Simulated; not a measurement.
## Run report: CH3AlF2O, single-point calculation

The run: single-point calculation of CH3AlF2O. Method and program: RKS wB97X-V/def2-TZVPP.

Some settings of this run were made unusual or wrong on purpose. The geometry was changed on purpose from one at this level: PBE0-D4/def2-TZVP. Figures and captions count atoms from 1; the log counts them from 0 in places.

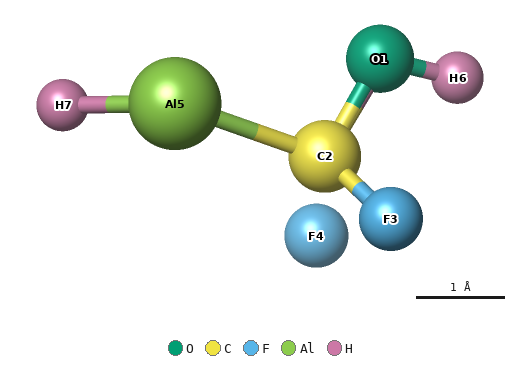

**Figure 1.** The structure (ball-and-stick view, seen at a tilt; atoms are numbered from 1 in the order of the input). Sticks mark near contacts. Bond lengths as drawn: Al–C 1.95 Å, Al–H 1.56 Å, C–F 1.30 Å, C–H 1.30 Å, C–O 1.33 Å and H–O 0.05 to 1.00 Å.

Outcome

| quantity | value |
| --- | --- |
| outcome | converged |
| total energy | −13407.7485 eV |
| SCF solution under orbital rotations | stable |
| largest force (length of the vector) | 43648.634 eV/Å |
| dipole moment | 8.63 D |
| hardware | 2 threads of Arm Neoverse V1, 23 GiB of memory available, shared host |
| wall time | 71 s (CPU time 2.3 min) |
| peak memory | 0.74 GiB |

Diagnosis

A setting was made wrong on purpose: two atoms are placed far too close. The run converged all the same; its numbers are those of the faulty input and shouldn't be used.

The input
```yaml
crystal:
  periodic: [false, false, false]
  atoms:
    - {symbol: O, position_ang: [-0.280231, 1.145420, 0.820698]}
    - {symbol: C, position_ang: [0.441404, 0.132839, 0.362932]}
    - {symbol: F, position_ang: [0.810714, -0.606483, 1.364337]}
    - {symbol: F, position_ang: [1.794082, 0.612676, -0.131468]}
    - {symbol: Al, position_ang: [-0.677359, -0.646512, -1.025233]}
    - {symbol: H, position_ang: [0.247484, 1.650881, 1.509733]}
    - {symbol: H, position_ang: [-0.443314, -0.362083, -2.541918]}
    - {symbol: H, position_ang: [-0.230231, 1.145420, 0.820698]}
basis:
  gaussian: {orbitals: def2-TZVPP}
hamiltonian: {xc: {name: wB97X-V}}
output: {forces: true}
```

Run as:
```bash
dft run in.yaml --threads 2 --pin off --events-out ev --progress --plain --max-ram 4352MiB
```

Log
```
Functional definition: wB97X-V
  name "wB97X-V"
  cite "Mardirossian & Head-Gordon, Phys. Chem. Chem. Phys. 16, 9904 (2014) doi:10.1039/C3CP54374A"
  cite "Becke, J. Chem. Phys. 107, 8554 (1997) doi:10.1063/1.475007"
  cite "Vydrov & Van Voorhis, J. Chem. Phys. 133, 244103 (2010) doi:10.1063/1.3521275"
  parameter omega = 0.3/bohr
  parameter cx = 0.167
  parameter cx1 = 0.603
  parameter cx2 = 1.194
  parameter css0 = 0.556
  parameter css1 = -0.257
  parameter cos0 = 1.219
  parameter cos1 = -1.850
  parameter b = 6.0
  parameter c = 0.01
  exchange = spin_sum(e_x_unif_sr(omega)*poly(b97_u_x, 1 - cx, cx1, cx2)) + cx*exact_x_sr(omega) + exact_x_lr(omega)
  correlation = spin_sum(e_c_pw_same_spin*poly(b97_u_same, css0, css1))
      + integral(e_c_pw_opposite_spin*poly(b97_u_opposite, cos0, cos1)) + vv10(b, c)
1108 factors; their error is unknown
241 factors; integrals over basis functions are off by at most 1.3e-5 eV
mean field evaluation 1: about -13379.6032 eV, gradient 1.6e2 eV
mean field evaluation 2: about -13357.6892 eV, gradient 1.8e2 eV
mean field evaluation 4: about -13406.9348 eV, gradient 1.3e1 eV
mean field evaluation 8: about -13407.3052 eV, gradient 6.3e-1 eV
mean field evaluation 16: about -13407.7478 eV, gradient 1.7e-1 eV
mean field -13407.74852192 eV, -492.7256700822 hartree, gradient 3.2e-5 eV, S^2 0.000000; 2 other end points of the search recorded, 0 dependent functions left out
the calculation of the forces begins
reference -13407.74852009 eV, -492.7256700150 hartree; 24, 24 occupied and 184, 184 virtual orbitals, 1108 factors
Total energy: -13407.74852009 eV, -492.7256700150 hartree
Atom 0 at    -0.280231     1.145420     0.820698 Å, force -43648.633158    -0.639046    -7.362559 eV/Å
Atom 1 at     0.441404     0.132839     0.362932 Å, force     5.871668    -5.358679    -5.780154 eV/Å
Atom 2 at     0.810714    -0.606483     1.364337 Å, force    -0.053353     0.135752     1.434625 eV/Å
Atom 3 at     1.794082     0.612676    -0.131468 Å, force    -2.072145     0.831483     1.614671 eV/Å
Atom 4 at    -0.677359    -0.646512    -1.025233 Å, force    -3.317360    -2.473844    -0.383972 eV/Å
Atom 5 at     0.247484     1.650881     1.509733 Å, force    -1.301636    -0.251596    -0.600761 eV/Å
Atom 6 at    -0.443314    -0.362083    -2.541918 Å, force     0.963299     0.737140    -0.521287 eV/Å
Atom 7 at    -0.230231     1.145420     0.820698 Å, force 43648.542686     7.018790    11.599436 eV/Å
Dipole moment:     0.536406     1.276411     1.144320 e Å
```
